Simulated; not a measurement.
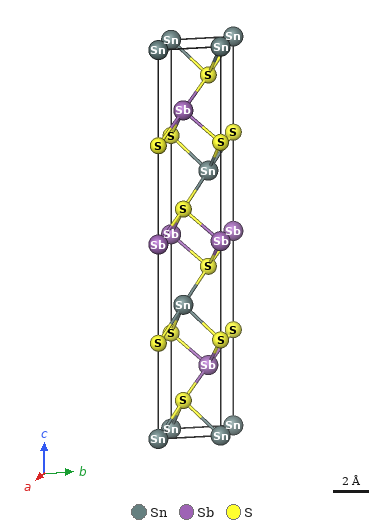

Shown here is a ball-and-stick view of the crystal, taken slightly off an axis. The wireframe shows the conventional unit cell. Cell: a = 3.81 Å, b = 3.81 Å, c = 22.83 Å, α = 90.00°, β = 90.00°, γ = 120.00°.

The cell started as a structure type filled with these elements by a generator (whether the compound takes this form wasn't checked). Earlier steps of the study, as a rule a relaxation of our own, may have changed the cell and positions, so they can lie some per cent off the listed ones. It was run through an electronic-structure code as a DFT input.

> Notes on the structure:

The formula is SnSbS₂. The atoms follow space group R-3m (No. 166); the Bravais lattice is rhombohedral (trigonal R). It belongs to the family called α-NaFeO₂ type. The cell has 12 atoms, namely 3 Sn, 3 Sb, 6 S. Sn bonds to six S in a distorted octahedral arrangement at about 3.0 Å. Around each Sb lie six S in a distorted octahedral arrangement at about 2.8 Å. S is linked to three Sb and three Sn in a distorted octahedral arrangement (about 2.8 Å to Sb, 3.0 Å to Sn). The bonds build a three-dimensional framework.

The numbers come from DFT LDA, scalar-relativistic, plane waves, PAW, using a 420 eV plane-wave basis, k-points about 0.16 Å⁻¹ apart, Gaussian smearing of 0.1 eV, no spin polarisation.

> What is the band gap, if any?

A metal: bands cross the Fermi level.

> Give the Bader charge of each element.

Sn +0.77 e; Sb +0.92 e; S -0.84 e.

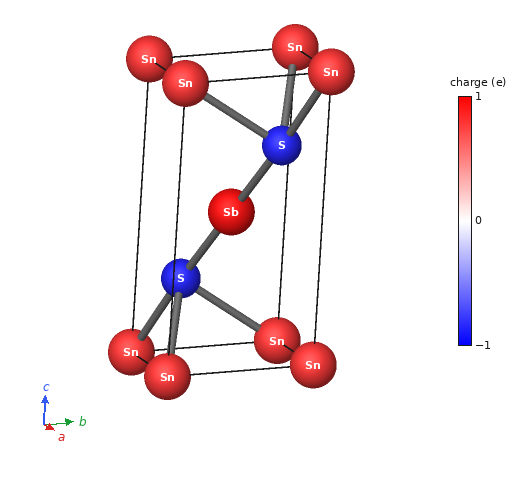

The atoms coloured by those charges. The run's cell of 4 atoms is drawn in a reduced setting, so axes and origin can differ from the first picture.

> Is the structure in equilibrium?

No. The largest force is 0.02 eV/Å. The pressure is -4.6 GPa, so the cell would contract.

The LDA single point behind this (4 atoms in its input) took 98 s on one thread of Arm Neoverse V2, with a peak memory of 0.86 GiB. The command was `dft run input.yaml --threads 1 --pin off --max-ram 2560MiB --backend cpu --events-out ev --progress --plain --runs-dir out`. The host was shared with other jobs. The program was a development build.
